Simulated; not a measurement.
# H6NPSSi: a few dozen steps of dynamics

What does H6NPSSi do in its first 30 fs with a Nosé-Hoover thermostat, with the temperature set to 500 K?

The runs use an electronic-structure code, Gaussian basis; PBE/6-31G*.

### Step 1. The geometry

The geometry comes from an earlier relaxation with PBE0-D4 in a triple-zeta def2 set; it is a stationary point, not always the lowest conformer.

SMILES `[SiH3]NPS`, 10 atoms, charge 0, spin multiplicity 1.

Atoms are counted from 1 here; the program's logs count them from 0.

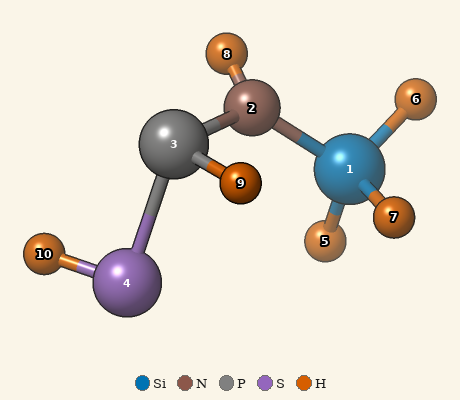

The geometry (silicon blue, nitrogen brown, phosphorus grey, sulfur purple, hydrogen orange); atoms are numbered from 1 in the order of the file.

As a file:

```xyz
10
H6NPSSi
Si   -1.0081    1.0861   -0.1152
N    -0.7169   -0.6018    0.1780
P     0.7173   -1.3211    0.7292
S     2.3134   -0.5945   -0.4831
H    -0.4837    1.5638   -1.4212
H    -2.4770    1.3098   -0.0879
H    -0.3363    1.8351    0.9756
H    -1.3400   -1.2695   -0.2523
H     1.0251   -0.3672    1.7326
H     2.3898   -1.6920   -1.2527
```

### Step 2. Dynamics

The input, in.yaml:

```yaml
crystal:
  periodic: [false, false, false]
  atoms:
    - {symbol: Si, position_ang: [-1.008066, 1.086095, -0.115202]}
    - {symbol: N, position_ang: [-0.716949, -0.601777, 0.177990]}
    - {symbol: P, position_ang: [0.717300, -1.321115, 0.729161]}
    - {symbol: S, position_ang: [2.313359, -0.594541, -0.483094]}
    - {symbol: H, position_ang: [-0.483740, 1.563845, -1.421203]}
    - {symbol: H, position_ang: [-2.476956, 1.309824, -0.087876]}
    - {symbol: H, position_ang: [-0.336350, 1.835069, 0.975557]}
    - {symbol: H, position_ang: [-1.340036, -1.269486, -0.252316]}
    - {symbol: H, position_ang: [1.025081, -0.367151, 1.732606]}
    - {symbol: H, position_ang: [2.389758, -1.691962, -1.252721]}
basis:
  gaussian: {orbitals: "6-31G*"}
hamiltonian: {xc: {name: PBE}}
md: {timestep: 1 fs, n_steps: 30, ensemble: nvt_nose_hoover, temperature: 500, initial_velocities: maxwell_boltzmann, seed: 429}
```

On the command line:

```
dft run in.yaml --threads 2 --pin off --events-out ev --progress --plain --max-ram 4352MiB
```

Log:

```text
Functional definition: PBE
  name "PBE"
  cite "Perdew, Burke & Ernzerhof, Phys. Rev. Lett. 77, 3865 (1996) doi:10.1103/PhysRevLett.77.3865"
  parent pbe
  parameter kappa = 0.804
  parameter beta = 0.06672455060314922
  exchange = pbe_x(kappa = kappa, mu = beta*pi^2/3)
  correlation = pbe_c(beta = beta)
1078 factors; their error is unknown
mean field evaluation 1: about -29566.3812 eV, gradient 5.9e1 eV
mean field evaluation 2: about -29530.9936 eV, gradient 1.2e2 eV
mean field evaluation 4: about -29573.1533 eV, gradient 1.0e1 eV
mean field evaluation 8: about -29573.5189 eV, gradient 1.9e-1 eV
mean field evaluation 16: about -29573.4531 eV, gradient 1.6e-4 eV
mean field -29573.45311628 eV, -1086.8043564169 hartree, gradient 2.3e-5 eV, S^2 0.000000; 0 other end points of the search recorded, 0 dependent functions left out
the calculation of the forces begins
reference -29573.45315386 eV, -1086.8043577980 hartree; 29, 29 occupied and 55, 55 virtual orbitals, 1078 factors
md step     0: t =     0.00 fs  T =   500.0 K  F+E_penalty+E_count = -29573.45311628 eV  E_kin = 0.517040 eV  conserved = -29572.93607629 eV  (26 SCF iters)
these checks for a lower state are left out or cut short: starts, cluster_reference, orbital_swaps, neighbouring_geometries, increment
1078 factors; their error is unknown
mean field -29573.38824042 eV, -1086.8019722730 hartree, gradient 7.3e-6 eV, S^2 0.000000; 0 other end points of the search recorded, 0 dependent functions left out
the calculation of the forces begins
reference -29573.38827819 eV, -1086.8019736609 hartree; 29, 29 occupied and 55, 55 virtual orbitals, 1078 factors
md step     1: t =     1.00 fs  T =   443.9 K  F+E_penalty+E_count = -29573.38824042 eV  E_kin = 0.459051 eV  conserved = -29572.92919111 eV  (29 SCF iters)
these checks for a lower state are left out or cut short: starts, cluster_reference, orbital_swaps, neighbouring_geometries, increment
1078 factors; their error is unknown
mean field evaluation 32: about -29573.3408 eV, gradient 7.7e-6 eV
mean field -29573.34080517 eV, -1086.8002290595 hartree, gradient 7.7e-6 eV, S^2 0.000000; 0 other end points of the search recorded, 0 dependent functions left out
the calculation of the forces begins
reference -29573.34084314 eV, -1086.8002304548 hartree; 29, 29 occupied and 55, 55 virtual orbitals, 1078 factors
md step     2: t =     2.00 fs  T =   402.8 K  F+E_penalty+E_count = -29573.34080517 eV  E_kin = 0.416515 eV  conserved = -29572.92430202 eV  (27 SCF iters)
[... from here on, the SCF cycles and remarks between the steps are left out ...]
md step     3: t =     3.00 fs  T =   427.6 K  F+E_penalty+E_count = -29573.37395210 eV  E_kin = 0.442124 eV  conserved = -29572.93186614 eV  (30 SCF iters)
md step     4: t =     4.00 fs  T =   440.6 K  F+E_penalty+E_count = -29573.39029936 eV  E_kin = 0.455604 eV  conserved = -29572.93477316 eV  (29 SCF iters)
md step     5: t =     5.00 fs  T =   396.1 K  F+E_penalty+E_count = -29573.34026823 eV  E_kin = 0.409649 eV  conserved = -29572.93074707 eV  (29 SCF iters)
md step     6: t =     6.00 fs  T =   338.4 K  F+E_penalty+E_count = -29573.27688017 eV  E_kin = 0.349949 eV  conserved = -29572.92711905 eV  (29 SCF iters)
md step     7: t =     7.00 fs  T =   318.1 K  F+E_penalty+E_count = -29573.25552439 eV  E_kin = 0.328964 eV  conserved = -29572.92682379 eV  (30 SCF iters)
md step     8: t =     8.00 fs  T =   339.2 K  F+E_penalty+E_count = -29573.28050750 eV  E_kin = 0.350714 eV  conserved = -29572.93015623 eV  (30 SCF iters)
md step     9: t =     9.00 fs  T =   354.5 K  F+E_penalty+E_count = -29573.30066588 eV  E_kin = 0.366585 eV  conserved = -29572.93457207 eV  (30 SCF iters)
md step    10: t =    10.00 fs  T =   315.2 K  F+E_penalty+E_count = -29573.25763385 eV  E_kin = 0.325927 eV  conserved = -29572.93234188 eV  (29 SCF iters)
md step    11: t =    11.00 fs  T =   261.0 K  F+E_penalty+E_count = -29573.19344443 eV  E_kin = 0.269860 eV  conserved = -29572.92436624 eV  (30 SCF iters)
md step    12: t =    12.00 fs  T =   276.1 K  F+E_penalty+E_count = -29573.21280547 eV  E_kin = 0.285516 eV  conserved = -29572.92823417 eV  (30 SCF iters)
md step    13: t =    13.00 fs  T =   322.0 K  F+E_penalty+E_count = -29573.26659377 eV  E_kin = 0.332944 eV  conserved = -29572.93480358 eV  (31 SCF iters)
md step    14: t =    14.00 fs  T =   316.5 K  F+E_penalty+E_count = -29573.25854455 eV  E_kin = 0.327281 eV  conserved = -29572.93266486 eV  (30 SCF iters)
md step    15: t =    15.00 fs  T =   272.3 K  F+E_penalty+E_count = -29573.20838143 eV  E_kin = 0.281603 eV  conserved = -29572.92843154 eV  (29 SCF iters)
md step    16: t =    16.00 fs  T =   244.7 K  F+E_penalty+E_count = -29573.17788914 eV  E_kin = 0.253028 eV  conserved = -29572.92675933 eV  (30 SCF iters)
md step    17: t =    17.00 fs  T =   258.0 K  F+E_penalty+E_count = -29573.19324906 eV  E_kin = 0.266814 eV  conserved = -29572.92859781 eV  (28 SCF iters)
md step    18: t =    18.00 fs  T =   285.1 K  F+E_penalty+E_count = -29573.22537749 eV  E_kin = 0.294766 eV  conserved = -29572.93308841 eV  (29 SCF iters)
md step    19: t =    19.00 fs  T =   270.0 K  F+E_penalty+E_count = -29573.21076875 eV  E_kin = 0.279206 eV  conserved = -29572.93438609 eV  (30 SCF iters)
md step    20: t =    20.00 fs  T =   212.2 K  F+E_penalty+E_count = -29573.14323443 eV  E_kin = 0.219477 eV  conserved = -29572.92690532 eV  (29 SCF iters)
md step    21: t =    21.00 fs  T =   198.8 K  F+E_penalty+E_count = -29573.12766346 eV  E_kin = 0.205597 eV  conserved = -29572.92551608 eV  (29 SCF iters)
md step    22: t =    22.00 fs  T =   242.4 K  F+E_penalty+E_count = -29573.18081629 eV  E_kin = 0.250686 eV  conserved = -29572.93393157 eV  (30 SCF iters)
md step    23: t =    23.00 fs  T =   249.5 K  F+E_penalty+E_count = -29573.18828053 eV  E_kin = 0.257974 eV  conserved = -29572.93452739 eV  (29 SCF iters)
md step    24: t =    24.00 fs  T =   197.3 K  F+E_penalty+E_count = -29573.12898358 eV  E_kin = 0.204045 eV  conserved = -29572.92956393 eV  (30 SCF iters)
md step    25: t =    25.00 fs  T =   145.2 K  F+E_penalty+E_count = -29573.07132972 eV  E_kin = 0.150186 eV  conserved = -29572.92610195 eV  (30 SCF iters)
md step    26: t =    26.00 fs  T =   142.9 K  F+E_penalty+E_count = -29573.06885436 eV  E_kin = 0.147725 eV  conserved = -29572.92638820 eV  (30 SCF iters)
md step    27: t =    27.00 fs  T =   185.5 K  F+E_penalty+E_count = -29573.11670815 eV  E_kin = 0.191838 eV  conserved = -29572.93049900 eV  (29 SCF iters)
md step    28: t =    28.00 fs  T =   217.1 K  F+E_penalty+E_count = -29573.15313623 eV  E_kin = 0.224466 eV  conserved = -29572.93477843 eV  (30 SCF iters)
md step    29: t =    29.00 fs  T =   192.9 K  F+E_penalty+E_count = -29573.12385594 eV  E_kin = 0.199490 eV  conserved = -29572.93098805 eV  (30 SCF iters)
these checks for a lower state are left out or cut short: starts, cluster_reference, orbital_swaps, neighbouring_geometries, increment
1078 factors; their error is unknown
mean field -29573.08870949 eV, -1086.7909647141 hartree, gradient 6.9e-6 eV, S^2 0.000000; 0 other end points of the search recorded, 0 dependent functions left out
the calculation of the forces begins
reference -29573.08874720 eV, -1086.7909661001 hartree; 29, 29 occupied and 55, 55 virtual orbitals, 1078 factors
1078 factors; their error is unknown
mean field evaluation 256: about -29573.1493 eV, gradient 1.2e0 eV
mean field -29573.08870949 eV, -1086.7909647141 hartree, gradient 8.9e-6 eV, S^2 0.000000; 1 other end points of the search recorded, 0 dependent functions left out
the calculation of the forces begins
reference -29573.08874720 eV, -1086.7909661001 hartree; 29, 29 occupied and 55, 55 virtual orbitals, 1078 factors
md step    30: t =    30.00 fs  T =   165.6 K  F+E_penalty+E_count = -29573.08870949 eV  E_kin = 0.171293 eV  conserved = -29572.92451221 eV  (28 SCF iters)
Total energy: -29573.08874720 eV, -1086.7909661001 hartree
Atom 0 at    -0.951584     1.098175    -0.152549 Å, force    -0.064966     0.284980     0.374100 eV/Å
Atom 1 at    -0.791157    -0.611384     0.220969 Å, force     2.821158     1.377180     0.973764 eV/Å
Atom 2 at     0.677060    -1.433826     0.779334 Å, force    -0.262081     0.748272    -1.183105 eV/Å
Atom 3 at     2.311235    -0.502719    -0.539892 Å, force    -0.382107    -0.501140     0.427884 eV/Å
Atom 4 at    -0.614157     1.564631    -1.511997 Å, force     0.112373    -0.135165    -0.530886 eV/Å
Atom 5 at    -2.352803     1.545881     0.098411 Å, force    -0.212403    -0.110697     0.059920 eV/Å
Atom 6 at    -0.032451     1.852911     0.740408 Å, force     0.132710    -0.018604     0.248055 eV/Å
Atom 7 at    -1.517414    -1.196668    -0.019795 Å, force    -2.082608    -2.002502    -0.965202 eV/Å
Atom 8 at     0.923589    -0.454324     1.750979 Å, force     0.243473     0.342930     0.614658 eV/Å
Atom 9 at     3.132486    -1.592433    -0.655853 Å, force    -0.305549     0.014747    -0.019189 eV/Å
Dipole moment:    -0.270254    -0.255327     0.095979 e Å
```

Wall time 47 s (2 threads of Arm Neoverse V2, shared host).

### Step 3. Frames and traces

One row in 2; energies are counted from the first frame:

```
time (fs)  T (K)  potential (meV)  conserved (meV)  P3–S4 (Å)
      0.0    500              0.0             0.00      2.132
      2.0    403            112.3            11.77      2.149
      4.0    441             62.8             1.30      2.167
      6.0    338            176.2             8.96      2.184
      8.0    339            172.6             5.92      2.201
     10.0    315            195.5             3.73      2.218
     12.0    276            240.3             7.84      2.233
     14.0    316            194.6             3.41      2.248
     16.0    245            275.2             9.32      2.260
     18.0    285            227.7             2.99      2.271
     20.0    212            309.9             9.17      2.280
     22.0    242            272.3             2.14      2.287
     24.0    197            324.1             6.51      2.293
     26.0    143            384.3             9.69      2.296
     28.0    217            300.0             1.30      2.298
     30.0    166            364.4            11.56      2.297
```

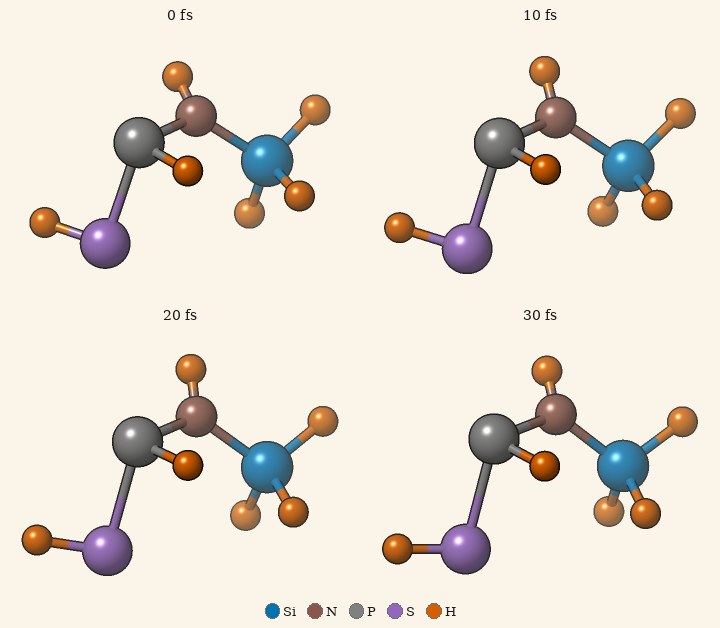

Four frames; sticks are those of the first frame.

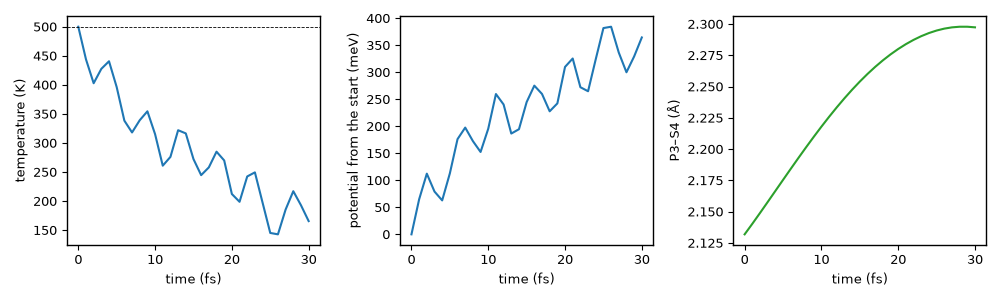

Temperature (the set value dashed), potential energy and the bond that swings most.

Positions (Å) and forces (eV/Å) at 30.0 fs:

```xyz
10

Si   -0.952    1.098   -0.153   -0.065    0.285    0.374
N    -0.791   -0.611    0.221    2.821    1.377    0.974
P     0.677   -1.434    0.779   -0.262    0.748   -1.183
S     2.311   -0.503   -0.540   -0.382   -0.501    0.428
H    -0.614    1.565   -1.512    0.112   -0.135   -0.531
H    -2.353    1.546    0.098   -0.212   -0.111    0.060
H    -0.032    1.853    0.740    0.133   -0.019    0.248
H    -1.517   -1.197   -0.020   -2.083   -2.003   -0.965
H     0.924   -0.454    1.751    0.243    0.343    0.615
H     3.132   -1.592   -0.656   -0.306    0.015   -0.019
```

### Step 4. What came out

```
                              quantity                          value
                                length             30 steps of 1.0 fs
     temperature, first and last frame                     500, 166 K
              temperature, second half  mean 217 K, from 143 to 285 K
                swing of the potential                        384 meV
largest change of the conserved energy                      11.77 meV
                        range of P3–S4               2.132 to 2.298 Å
```

**Reading.** From 500 K at the start the temperature swings between 143 and 500 K: with 10 atoms it has no steady value yet; starting near a minimum, about half of the kinetic energy flows into the potential. The conserved energy moves by 11.77 meV, 3.1 % of the potential's swing. P3–S4 swings most, by 0.17 Å; no bond breaks. A run of 30 fs gives no averages.
